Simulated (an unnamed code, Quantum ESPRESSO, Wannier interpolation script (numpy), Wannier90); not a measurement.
# FeNi3: cost and accuracy of the Hall conductivities, part 3 of 3

Aim: repeat the whole chain for FeNi3 with tighter settings, and see what each step buys.

unnamed code; PBE, plane waves, spinors with spin–orbit coupling; Wannier interpolation.

So far. Step 8 (The state with spin–orbit coupling, the unnamed code): Against the run before, the free energy moves by -101 meV an atom.

### 10. Interpolation on dense meshes

Level of this step: Wannier interpolation of PBE plane-wave DFT on spinors with spin-orbit coupling, norm-conserving fully relativistic potentials; rigid bands, intrinsic parts; majority spin along the axis (Wannier interpolation script (numpy)).

The script again builds its own model from the overlaps and sums it.

berry.in reads:

```
seed = w
model = projections
fermi_energy = 18.60377
temperature = 300
threads = 4
electrons = 38
moments = 0.000 0.000 2.851  0.000 -0.000 0.713  0.000 -0.000 0.713  0.000 0.000 0.713
meshes = 20 20 20  45 45 45  70 70 70
reduce_mesh = true
outer_window = 9.29 66.58
frozen_window = 9.29 22.60
subspace_iterations = 15
spread_steps = 150
start = atomic
l_leaves_out = 2 7 8 9  # p shells of the metals
broadening = 0.1
plane = -0.0 -0.5 -0.5  0 1 0  0 0 1
plane_points = 61
node_window = 0.2
node_mesh = 10
tight_binding_limit = true
bands_file = bands.tsv
path = 0 0 0  0 0.5 0  0.5 0.5 0  0 0 0  0.5 0.5 0.5  0 0.5 0
check_window = 1.5
```

On the command line:

```console
> python berry.py berry.in
```

Output:

```text
Wannier interpolation of Berry-phase quantities

 bands 164, functions 72, k-points 125 (5 5 5), neighbours 6
 states in the outer window: 116 to 131; frozen: 44 to 48
 subspace: Omega_I = 40.1810 A^2 after 15 iterations; least singular value of the projections 7.33e-02; spread descent 20 steps; share on the trial orbitals 0.9925
 total spread 65.7325 A^2
   n      centre (A)                     spread (A^2)
   1    0.0000    0.0000    0.0000     1.4187
   2    0.0000    0.0000    0.0000     1.4479
   3    0.0000    0.0000    0.0000     1.6155
   4    0.0000    0.0000    0.0000     1.6596
   5    0.0000    0.0000    0.0000     1.6142
   6    0.0000    0.0000    0.0000     1.6596
[...]
sums are averaged over 16 operations of the point group (8 with time reversal)
 Fermi level of the model for 38 electrons at 300 K: 18.6191 eV (+15 meV from the typed one)

 bands on the path within 1.5 eV of the Fermi level: miss against the run's own, r.m.s. 6.1 meV, largest 48 meV (2681 levels)
 model ready after 74 s

 anomalous Hall conductivity at the Fermi level (S/cm)
   mesh            T = 0: yz          zx          xy    |  T: yz          zx          xy       seconds   points summed
   20   20   20          0.0         0.0       164.6  |         0.0         0.0      -197.7      33.1      8000
   45   45   45          0.0         0.0        68.5  |         0.0         0.0       127.0      42.6      9375
   70   70   70          0.0         0.0        54.9  |         0.0         0.0       -55.2     150.3     36000
 mesh 20 20 20: spin Hall z:xy x:yz y:zx     238.2    1831.9    2040.3; orbital    1313.7    1406.4    1437.3; Nernst   0.000   0.000  -0.905
 mesh 45 45 45: spin Hall z:xy x:yz y:zx     234.1    1790.2    1832.0; orbital    1287.7    1392.7    1418.3; Nernst   0.000   0.000   1.691
 mesh 70 70 70: spin Hall z:xy x:yz y:zx     237.8    1798.3    1785.0; orbital    1290.9    1392.2    1410.8; Nernst   0.000   0.000  -1.740
 without the off-diagonal position elements, mesh 45 45 45, at T:         0.0         0.0       131.1
 largest part removed by the averaging on the shifted mesh 20 20 20 (noise of model and mesh): ahc 28, shc 122, ohc 32

 at the Fermi level, T = 300 K: states below 38.000, density of states 3.410 /eV a cell
 anomalous Nernst conductivity yz zx xy (A/(m K)):     0.000     0.000    -1.740
 plasma energies xx yy zz (eV):    5.566    5.566    5.548
 spin moment of the model (muB):    0.000    0.000    4.922
 orbital moment about the atoms (muB):   0.0000   0.0000   0.1920
 spin Hall conductivity ((hbar/e) S/cm); rows current, columns field
   x         0.0        0.0        0.0
             0.0        0.0     1798.3
             0.0    -1785.0        0.0
   y         0.0        0.0    -1798.3
             0.0        0.0        0.0
          1785.0        0.0        0.0
   z         0.0      237.8        0.0
          -237.8        0.0        0.0
             0.0        0.0        0.0
 orbital (atom-centred) Hall conductivity ((hbar/e) S/cm); rows current, columns field
   x         0.0        0.0        0.0
             0.0        0.0     1392.2
             0.0    -1410.8        0.0
   y         0.0        0.0    -1392.2
             0.0        0.0        0.0
          1410.8        0.0        0.0
   z         0.0     1290.9        0.0
         -1290.9        0.0        0.0
             0.0        0.0        0.0
[...]
curvature map on 61 x 61 points: largest |Omega| x y z (A^2)        0.0      258.8      450.4

 touching points of neighbouring bands within 0.2 eV: 33 found (50 s; the search isn't exhaustive)
    k (fractional)              lower band  E-EF (eV)  Chern number
  -0.4497   0.0106   0.0000       39      -0.039 line or unresolved
   0.0106  -0.4497   0.0000       39      -0.039 line or unresolved
   0.0236  -0.0689   0.0000       35       0.152 line or unresolved
  -0.0689   0.0236   0.0000       35       0.152 line or unresolved
   0.0000   0.0000   0.1171       35      -0.044       -1
   0.0860   0.0000   0.0674       35       0.006 line or unresolved
   0.0000   0.0860   0.0674       35       0.006 line or unresolved
   0.0000   0.0000   0.1097       34      -0.036       +1
  -0.5000   0.5000   0.4799       41       0.081       -1
  -0.0614   0.5000  -0.0604       39      -0.022 line or unresolved
   0.5000  -0.0614  -0.0604       39      -0.022 line or unresolved
  -0.4209   0.2163  -0.5000       38      -0.059 line or unresolved
   0.2163  -0.4209  -0.5000       38      -0.059 line or unresolved
  -0.4023  -0.4771   0.4771       38      -0.106 line or unresolved
   0.5000  -0.2402   0.4234       38      -0.086 line or unresolved
  -0.2402   0.5000   0.4234       38      -0.086 line or unresolved
   0.2402   0.5000  -0.4234       38      -0.086 line or unresolved
   0.5000   0.2402  -0.4234       38      -0.086 line or unresolved
  -0.2270   0.4234   0.5000       38      -0.062 line or unresolved
   0.4234  -0.2270  -0.5000       38      -0.062 line or unresolved
  -0.4723   0.3339  -0.5000       38      -0.017 line or unresolved
   0.3339  -0.4723  -0.5000       38      -0.017 line or unresolved
   0.0106  -0.4551   0.0000       39      -0.046 line or unresolved
  -0.4551   0.0106   0.0000       39      -0.046 line or unresolved
  -0.5000   0.5000   0.3636       37      -0.013       -1
   0.4989   0.3932  -0.5000       38      -0.108 line or unresolved
   0.3932   0.4989  -0.5000       38      -0.108 line or unresolved
   0.3251   0.4669  -0.5000       38      -0.024 line or unresolved
   0.4669   0.3251  -0.5000       38      -0.024 line or unresolved
  -0.4835   0.0103   0.0000       39      -0.072 line or unresolved
   0.0103  -0.4835   0.0000       39      -0.072 line or unresolved
  -0.0106  -0.4514   0.0000       39      -0.041 line or unresolved
  -0.4514  -0.0106   0.0000       39      -0.041 line or unresolved

 done after 414 s
```

Elapsed: 6.9 min, on 4 threads of Arm Neoverse V1, shared host; peak memory 2 GiB.

The model follows the run's bands within 1.5 eV of the Fermi energy to 6.1 meV r.m.s. and 48 meV at worst, inside the 50 and 400 meV that were set as limits.

On the meshes from coarse to fine the Hall conductivity along the spin axis at 300 K reads -198, 127 and -55 S/cm. The last step changes it by about 330 %, so the sum is not converged.

On the meshes from coarse to fine the spin Hall component z:xy at 300 K reads 238, 234 and 238 (hbar/e) S/cm. The last step changes it by about 2 %, so at the Fermi energy the sum has settled for this model.

### 11. The runs together

| run | Hall conductivity along the spin axis (S/cm) | spin Hall conductivity ((hbar/e) S/cm) | miss along the path near the Fermi energy, r.m.s. (eV) |
| --- | --- | --- | --- |
| 930 eV, SCF 5×5×5, Wannier 3×3×3 | -35 | 212 | 0.0334 |
| 1070 eV, SCF 6×6×6, Wannier 4×4×4 | -113 | 231 | 0.00626 |
| 1330 eV, SCF 8×8×8, Wannier 5×5×5 | -55 | 238 | 0.00607 |

The runs together. Table of anomalous Hall conductivity by shift of the Fermi energy, zero at the neutral filling:

| shift of the Fermi energy (eV) | 930 eV, SCF 5×5×5, Wannier 3×3×3 (S/cm) | 1070 eV, SCF 6×6×6, Wannier 4×4×4 (S/cm) | 1330 eV, SCF 8×8×8, Wannier 5×5×5 (S/cm) |
| --- | --- | --- | --- |
| -1.4 | -1044 | -935 | -930 |
| -1.2 | -278 | -502 | -694 |
| -1.0 | -3110 | -2927 | -2605 |
| -0.8 | -607 | -522 | -645 |
| -0.6 | -706 | -870 | -878 |
| -0.4 | -180 | -904 | -531 |
| -0.2 | -169 | -454 | -368 |
| 0.0 | -34.7 | -113 | -55.2 |
| 0.2 | -44.2 | 449 | -108 |
| 0.4 | -594 | -623 | -865 |
| 0.6 | 514 | -1017 | -805 |
| 0.8 | -240 | -48.1 | 409 |
| 1.0 | -168 | -130 | -260 |
| 1.2 | 10104 | 345 | 321 |
| 1.4 | 3649 | 123 | 149 |

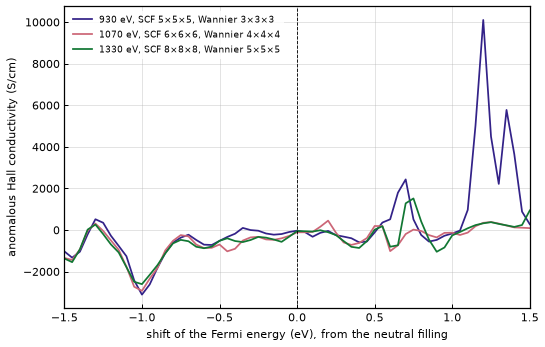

Anomalous Hall conductivity against shift of the Fermi energy.

### 12. Summary of results

- Hall conductivity along the spin axis, 930 eV, SCF 5×5×5, Wannier 3×3×3: -35 S/cm, in doubt
- Hall conductivity along the spin axis, 1070 eV, SCF 6×6×6, Wannier 4×4×4: -113 S/cm, in doubt
- Hall conductivity along the spin axis, 1330 eV, SCF 8×8×8, Wannier 5×5×5: -55 S/cm, in doubt

What this shows: From the first to the last of the runs compared the Hall conductivity along the spin axis goes from -35 to -55 S/cm; the last two runs differ by about 58, less than the last mesh step of their own sums (182), so at the Fermi energy no effect of these settings is shown. In doubt for 930 eV, SCF 5×5×5, Wannier 3×3×3: the Hall value (not converged in the mesh; on the coarsest mesh the averaging over the point group removed a part that isn't small against it) and the spin Hall value (on the coarsest mesh the averaging over the point group removed a part that isn't small against it). In doubt for 1070 eV, SCF 6×6×6, Wannier 4×4×4: the Hall value (not converged in the mesh). In doubt for 1330 eV, SCF 8×8×8, Wannier 5×5×5: the Hall value (not converged in the mesh). The key l_leaves_out is set in some of the runs alone, so the orbital Hall values in their logs rest on different operators. The spin Hall value goes 212? → 231 → 238 (? marks a value in doubt). Even the last cutoff lies under the one recommended for the potentials. The net moment goes 4.86 → 4.94 → 4.97 μB, and the miss along the path 33 → 6.3 → 6.1 meV. Only the intrinsic part is computed; wherever there are carriers, scattering adds side-jump and skew parts of either sign. The typed magnetic state was kept; it was not shown to be the lowest, and a real sample may order otherwise.

[Logs and program files are shortened in this print: banners, set-up blocks, solver, clock and traceback lines can be left out without a mark of their own.]

[Logs are printed without paths, hosts, clocks, repeated set-up lines and the standing remarks that a program may print on its own settings, such as how far it seeks lower states.]

[Hosts, paths, dates, database ids (printed as entryN), source tags and the programs' standing remarks are cut or masked in the printed files.]

[Where a cell is said to come from a database of computed structures, the database is the Materials Project.]

[Lattice constants of own cells that a recipe calls measured were typed without a cited source.]

[This study's Quantum ESPRESSO runs used version 7.5.]
